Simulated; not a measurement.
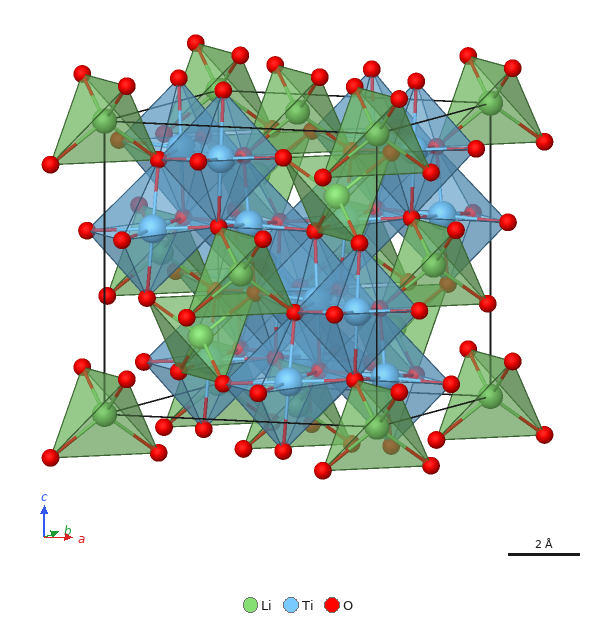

*The structure as given in the input (polyhedral view of the cell 4 times as large as that of the calculation, set on its symmetry axes, seen slightly off an axis; polyhedra are completed across the faces of the cell).*

**Single-point calculation of LiTi2O4 (part 1 of 2)**

System: LiTi2O4 (Fd-3m, 14 atoms in the cell).
Method: DFT PBE+U+D3(BJ), scalar-relativistic, plane waves, PAW, Ueff = 4 eV on Ti d, spin-polarised.

The structure derives from an entry of the Crystallography Open Database. Figures and captions count atoms from 1; the log counts them from 0 in places.

The input
```yaml
crystal:
  lattice:
    - [0.0, 4.1955, 4.1955]
    - [4.1955, 0.0, 4.1955]
    - [4.1955, 4.1955, 0.0]
  atoms:
    - { symbol: Li, position: [0.0, 0.0, 0.0] }
    - { symbol: Li, position: [0.25, 0.25, 0.25] }
    - { symbol: Ti, position: [0.625, 0.625, 0.625], spin: 1.0 }
    - { symbol: Ti, position: [0.125, 0.625, 0.625], spin: 1.0 }
    - { symbol: Ti, position: [0.625, 0.625, 0.125], spin: 1.0 }
    - { symbol: Ti, position: [0.625, 0.125, 0.625], spin: 1.0 }
    - { symbol: O, position: [0.39, 0.39, 0.39] }
    - { symbol: O, position: [0.42, 0.86, 0.86] }
    - { symbol: O, position: [0.39, 0.39, 0.83] }
    - { symbol: O, position: [0.86, 0.42, 0.86] }
    - { symbol: O, position: [0.83, 0.39, 0.39] }
    - { symbol: O, position: [0.86, 0.86, 0.86] }
    - { symbol: O, position: [0.39, 0.83, 0.39] }
    - { symbol: O, position: [0.86, 0.86, 0.42] }
basis:
  ecutwfc: 420
kpoints:
  mp_grid: { grid: [4, 4, 4] }
hamiltonian:
  xc: pbe
  dispersion: d3bj
  hubbard: { sites: [{ species: Ti, l: d, u_eff: 4.0 }] }
scf:
  occupations: { method: gaussian, width: 0.1 }
  lower_state_search: "off"
output:
  forces: true
  stress: true
  eigenvalues: true
  populations: true
magnetization:
  spin_polarized: true
```

Command:
```bash
dft run input.yaml --threads 2 --pin off --max-ram 5120MiB --backend cpu --events-out ev --progress --plain --runs-dir out
```

The program's output
```
Li: projections on atomic orbitals take those of the free atom 1s2 2s1, of charge +0.00 (hamiltonian.pseudopotentials.projection_atoms); the dataset's partial waves leave at most 8.9e-11 of an orbital's norm unspanned inside its sphere
Ti: projections on atomic orbitals take those of the free atom [Ne] 3s2 3p6 3d2 4s2, of charge +0.00 (hamiltonian.pseudopotentials.projection_atoms); the dataset's partial waves leave at most 4.1e-7 of an orbital's norm unspanned inside its sphere
O: projections on atomic orbitals take those of the free atom [He] 2s2 2p4, of charge +0.00 (hamiltonian.pseudopotentials.projection_atoms); the dataset's partial waves leave at most 1.9e-8 of an orbital's norm unspanned inside its sphere
Engine: dft, x86_64-unknown-linux-gnu
Pseudopotentials: kind: paw
Pseudopotential: Li, paw, valence charge 3, recommended cutoff 420 eV (normal), Li.paw
Pseudopotential: Ti, paw, valence charge 12, recommended cutoff 420 eV (normal), Ti.paw
Pseudopotential: O, paw, valence charge 6, recommended cutoff 420 eV (normal), O.paw
Functional definition: PBE
  parameter kappa = 0.804
  parameter beta = 0.06672455060314922
  exchange = pbe_x(kappa = kappa, mu = beta*pi^2/3)
  correlation = pbe_c(beta = beta)
Crystal: 14 atoms, lattice volume = 147.700 Å³
Basis set: ecut = 420 eV, 2891 PW (Γ), exchange–correlation on 80×80×80 points (8 copies of the dense FFT grid, shifted against one another)
Bands: 67, of which v1, the nominal top of the filled ones, is band 51 counted from 1 (50 counted from 0)
Symmetry: 48 space group operations
Space group: Fd-3m (ITA 227), of the structure as read, at distance tolerance 5.3e-5 Å
Magnetic group: BNS 227.128 (UNI 1630), of the structure as read, at distance tolerance 5.3e-5 Å
k-points: 8 of 64
Non-local potential: Li, projectors of the file, l = 0: 3, l = 1: 2, l = 2: 1
Non-local potential: Ti, projectors of the file, l = 0: 3, l = 1: 2, l = 2: 3, l = 3: 1
Non-local potential: O, projectors of the file, l = 0: 2, l = 1: 2, l = 2: 1
PAW form: soft (Blöchl's): semilocal exchange-correlation on the pseudo side does not see the compensation charge
PAW one-centre angular grid: Li, 110 points (default); XC on 64 Gauss nodes
PAW one-centre angular grid: Ti, 590 points (default); XC on 64 Gauss nodes
PAW one-centre angular grid: O, 110 points (default); XC on 64 Gauss nodes
Initial density: superposition of atomic densities (chi_scale 0.1, normalization cell, long waves kept (reshape's long-wave potential 0.04 eV rms))
Starting moments: Σ|m| = 4 μB on 4 of 14 sites
Initial wavefunctions: pseudopotential atomic-orbital guess
Functional: x = pbe(κ = 0.804, μ = 0.2195149727645171), c = pbe(β = 0.06672455060314922)
SCF iter   1: F=—  HF=-14957.386468 eV  |F-HF|=—  |Δ(HF+E_count)|=         —  Δρ=4.38e-2 (↑2.97e-2 ↓4.38e-2)  dr2=6.31e0  dr2_m=6.87e-1  M=2.000 μB ∫|m|=3.049 μB  β_m=0.30  ethr=3.10e-3  ⟨swp⟩=5.2  Hψ=4117  notcnv=0
preconditioner: auto → Kerker (q_TF=auto, 2.565 Å⁻¹)  [metal: Δε(μ)=0.047 eV  Ē_g=10.908 eV  σ=0.100 eV  W_gap=0.25  n_scr=50 (ndim 8)  ℏωp=24.8 eV  f_vac=0.000  D(μ)=3.39/eV (n_scr^D=14)]
spin=Collinear: Kerker preconditioning applied to the charge; magnetization (m = ρ↑ − ρ↓) channel mixes plain (no charge-response kernel on spin).
SCF iter   2: F=—  HF=-14957.164072 eV  |F-HF|=—  |Δ(HF+E_count)|=   2.22e-1  Δρ=3.14e-2 (↑2.10e-2 ↓3.14e-2)  dr2=3.47e0  dr2_m=3.70e-1  M=2.000 μB ∫|m|=2.988 μB  β_m=0.30  ethr=3.10e-3  ⟨swp⟩=2.0  Hψ=1330  notcnv=0  defer=77
SCF iter   3: F=—  HF=-14956.962167 eV  |F-HF|=—  |Δ(HF+E_count)|=   2.02e-1  Δρ=1.82e-2 (↑1.51e-2 ↓1.82e-2)  dr2=1.05e0  dr2_m=2.12e-1  M=2.000 μB ∫|m|=2.901 μB  β_m=0.30  ethr=3.10e-3  ⟨swp⟩=2.0  Hψ=1476  notcnv=0  defer=77
SCF iter   4: F=—  HF=-14956.983855 eV  |F-HF|=—  |Δ(HF+E_count)|=   2.17e-2  Δρ=1.31e-2 (↑1.31e-2 ↓8.46e-3)  dr2=1.67e-1  dr2_m=1.31e-1  M=2.000 μB ∫|m|=2.777 μB  β_m=0.30  ethr=1.03e-3  ⟨swp⟩=2.0  Hψ=1485  notcnv=0  defer=110
SCF iter   5: F=—  HF=-14957.063834 eV  |F-HF|=—  |Δ(HF+E_count)|=   8.00e-2  Δρ=9.11e-3 (↑9.11e-3 ↓6.71e-3)  dr2=6.04e-2  dr2_m=7.23e-2  M=2.000 μB ∫|m|=2.728 μB  β_m=0.30  ethr=1.64e-4  ⟨swp⟩=2.3  Hψ=1611  notcnv=0  defer=111
SCF iter   6: F=—  HF=-14957.130319 eV  |F-HF|=—  |Δ(HF+E_count)|=   6.65e-2  Δρ=6.02e-3 (↑5.49e-3 ↓6.02e-3)  dr2=1.95e-2  dr2_m=3.94e-2  M=2.000 μB ∫|m|=2.692 μB  β_m=0.30  ethr=5.92e-5  ⟨swp⟩=2.3  Hψ=1782  notcnv=0  defer=111
SCF iter   7: F=—  HF=-14957.164069 eV  |F-HF|=—  |Δ(HF+E_count)|=   3.37e-2  Δρ=4.59e-3 (↑4.59e-3 ↓3.88e-3)  dr2=2.09e-3  dr2_m=2.38e-2  M=2.000 μB ∫|m|=2.648 μB  β_m=0.30  ethr=1.91e-5  ⟨swp⟩=2.0  Hψ=1820  notcnv=0  defer=114
SCF iter   8: F=—  HF=-14957.178587 eV  |F-HF|=—  |Δ(HF+E_count)|=   1.45e-2  Δρ=3.25e-3 (↑3.25e-3 ↓3.16e-3)  dr2=1.22e-3  dr2_m=1.36e-2  M=2.000 μB ∫|m|=2.623 μB  β_m=0.30  ethr=2.05e-6  ⟨swp⟩=2.0  Hψ=1547  notcnv=0  defer=114
Mixer restart at iter 8: flushing history
spin-set hold released at iteration 8 (site moments contracting): the magnetisation degrees of freedom join the quasi-Newton model from the next iteration; the mixer history was flushed
SCF iter   9: F=—  HF=-14957.187406 eV  |F-HF|=—  |Δ(HF+E_count)|=   8.82e-3  Δρ=2.47e-3 (↑2.47e-3 ↓2.44e-3)  dr2=9.03e-4  dr2_m=7.94e-3  M=2.000 μB ∫|m|=2.601 μB  β_m=0.65  ethr=1.20e-6  ⟨swp⟩=2.0  Hψ=1449  notcnv=0  defer=114
SCF iter  10: F=—  HF=-14957.199882 eV  |F-HF|=—  |Δ(HF+E_count)|=   1.25e-2  Δρ=4.08e-4 (↑4.08e-4 ↓2.55e-4)  dr2=1.52e-4  dr2_m=1.28e-4  M=2.000 μB ∫|m|=2.521 μB  β_m=0.82  ethr=8.86e-7  ⟨swp⟩=2.9  Hψ=1891  notcnv=0  defer=115
SCF iter  11: F=—  HF=-14957.200008 eV  |F-HF|=—  |Δ(HF+E_count)|=   1.26e-4  Δρ=2.07e-4 (↑7.92e-5 ↓2.07e-4)  dr2=1.08e-4  dr2_m=1.11e-5  M=2.000 μB ∫|m|=2.509 μB  β_m=0.81  ethr=1.49e-7  ⟨swp⟩=2.5  Hψ=1690  notcnv=0  defer=118
SCF iter  12: F=—  HF=-14957.200010 eV  |F-HF|=—  |Δ(HF+E_count)|=   2.48e-6  Δρ=7.13e-5 (↑7.13e-5 ↓3.70e-5)  dr2=1.95e-5  dr2_m=9.21e-7  M=2.000 μB ∫|m|=2.503 μB  β_m=0.85  ethr=1.06e-7  ⟨swp⟩=2.1  Hψ=1420  notcnv=0  defer=118
SCF iter  13: F=—  HF=-14957.200016 eV  |F-HF|=—  |Δ(HF+E_count)|=   5.75e-6  Δρ=1.68e-5 (↑1.65e-5 ↓1.68e-5)  dr2=4.20e-6  dr2_m=3.14e-8  M=2.000 μB ∫|m|=2.502 μB  β_m=0.93  ethr=1.92e-8  ⟨swp⟩=2.0  Hψ=1457  notcnv=0  defer=118
SCF iter  14: F=—  HF=-14957.200017 eV  |F-HF|=—  |Δ(HF+E_count)|=   4.70e-7  Δρ=5.85e-6 (↑5.85e-6 ↓5.85e-6)  dr2=4.07e-7  dr2_m=2.11e-8  M=2.000 μB ∫|m|=2.501 μB  β_m=0.96  ethr=4.12e-9  ⟨swp⟩=2.0  Hψ=1696  notcnv=0  defer=118
SCF iter  15: F=-14957.200017 eV  HF=-14957.200017 eV  |F-HF|=9.76e-9  |Δ(HF+E_count)|=   2.47e-9  Δρ=2.28e-6 (↑2.28e-6 ↓1.86e-6)  dr2=2.61e-8  dr2_m=9.25e-10  M=2.000 μB ∫|m|=2.501 μB  ethr=9.80e-11  ⟨swp⟩=8.3  Hψ=4573  notcnv=0
SCF 1 converged in 15 iterations: F = -14957.200017 eV  dr2 = 2.61e-8
  greatest PAW one-centre occupation: 1.000 electrons in one spin orbital (limit 2), on the Li atom at site 1 (counted from 0), in its partial waves of l = 0
```

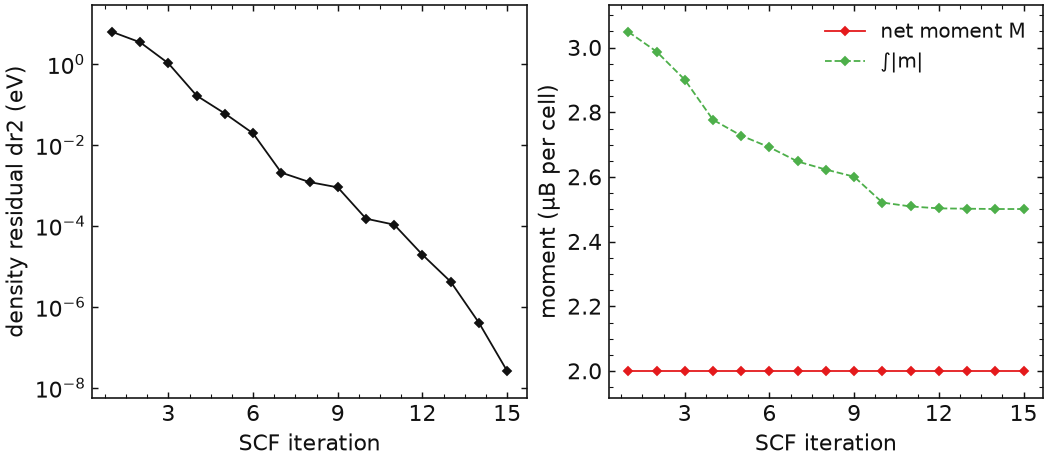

*Convergence of the self-consistent field: density residual dr2 and magnetic moment against the SCF iteration.*

The residual falls at every step. The net moment stays at 2.0 μB per cell.

```
SCF converged after 15 iterations
Magnetization: 2.0000 μB (52.0000 up, 50.0000 down)
Absolute magnetization: 2.4900 μB (∫|ρ↑−ρ↓|, with the PAW one-centre terms)
Spin contamination: 0.0383 ħ² per cell (⟨S²⟩ above its minimum at these occupations)
Per-site moments (μB) at R_I (Å): [(-0.0004023138904494046, 0.8393176133444284), (-0.0004023138904494446, 0.8393176133444284), (0.37286945267523697, 0.8167098375203471), (0.37286945267523647, 0.8167098375203471), (0.3728694526752365, 0.8167098375203471), (0.37286945267523697, 0.8167098375203471), (-0.027568179166393543, 0.8167098375203471), (-0.02756817916639308, 0.8167098375203471), (-0.027568179166393262, 0.8167098375203471), (-0.027568179166393335, 0.8167098375203471), (-0.02756817916639336, 0.8167098375203471), (-0.027568179166392932, 0.8167098375203473), (-0.027568179166393186, 0.8167098375203471), (-0.02756817916639318, 0.8167098375203471)]
Free energy (F): -14957.200017 eV
Harris-Foulkes:  -14957.200017 eV  (|F-HF|=9.76e-9)
Internal energy: -14957.190790 eV  (E = F + TS)
E sigma→0 (E₀):  -14957.195403 eV
Entropy (-TS):   -0.009227 eV (-0.659 meV/atom)
Fermi energy:    10.859470 eV
--- Per-component energies (eV) ---
  E_band       = -999.227189
  E_kinetic    = 2556.072681
  E_local      = -7989.161751  (includes V_loc(G=0)·N_el)
  E_nonlocal   = 332.664919
  E_hartree    = 3179.836117
  E_xc         = -1013.082877
  E_vxc        = -1283.897580  (∫ρ·V_xc dr)
  E_hubbard    = 13.277702  (on-site DFT+U / exact-exchange correction)
  E_vhub       = 8.346828  (the Hubbard potential's part of the band-sum identity)
  E_paw        = -5490.692568  (= ΣΔE_a)
  E_vpaw       = -982.942845  (= ΣTr[D̂ρ^β])
  E_aug_tail   = 0.021149  (compensation charges beyond the density's cutoff)
  E_ewald      = -6542.647460
  E_disp       = -3.478703  (pairwise vdW)
  E_smearing   = -0.009227  (= −TS)
  E_closure    = 0.000000  (closes the sum)
  Σ components = -14957.200017   (vs F -14957.200017, Δ=0.00e0)
```

Timing: the PBE+U+D3(BJ) single point behind this (14 atoms in its input) needed 12 s (wall time) on 2 threads of Intel Xeon Platinum 8259CL (Skylake/Cascade Lake), with a peak memory of 0.64 GiB. The host was shared with other jobs. The program was a development build.
